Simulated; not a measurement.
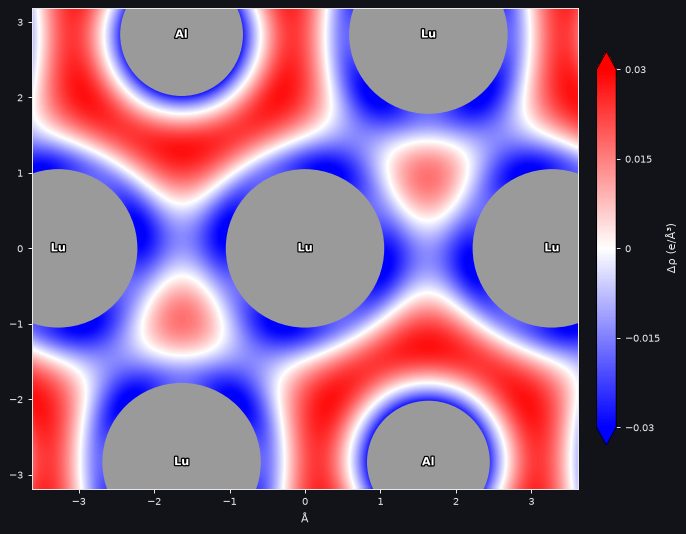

Figure 1: Lu₃Al. Bonding charge density, ρ(crystal) − Σ ρ(neutral atoms): a map on the (111) plane of the conventional cell, with grey discs over the atomic cores. Cores are masked to 1.0 Å (Lu) and 0.8 Å (Al).

Space group Pm-3m. The cell comes from a database of computed structures, not from a measurement.

All numbers below come from DFT r2SCAN, scalar-relativistic, plane waves, PAW.

Core electrons are frozen (PAW), so the fields are smoothed inside the atomic spheres.

> Where does charge go when the atoms form this crystal?

Lu–Lu (3.27 Å): Δρ is −0.013 e/Å³ at the midpoint.
- Al–Lu (3.27 Å): Δρ is +0.019 e/Å³ at the midpoint.
- Over the whole cell, outside the masked cores, the largest gain, 0.05 e/Å³, lies 2.3 Å from a lutetium nucleus, and the largest loss lies at the edge of the masked core of Lu.
- In all about 0.21 e an atom is rearranged against the free atoms.

> Metal or insulator at this level?

It is metallic at this level of theory.

The run took 77 s on 1 thread of Arm Neoverse N1 (shared host), peak memory 0.62 GiB.
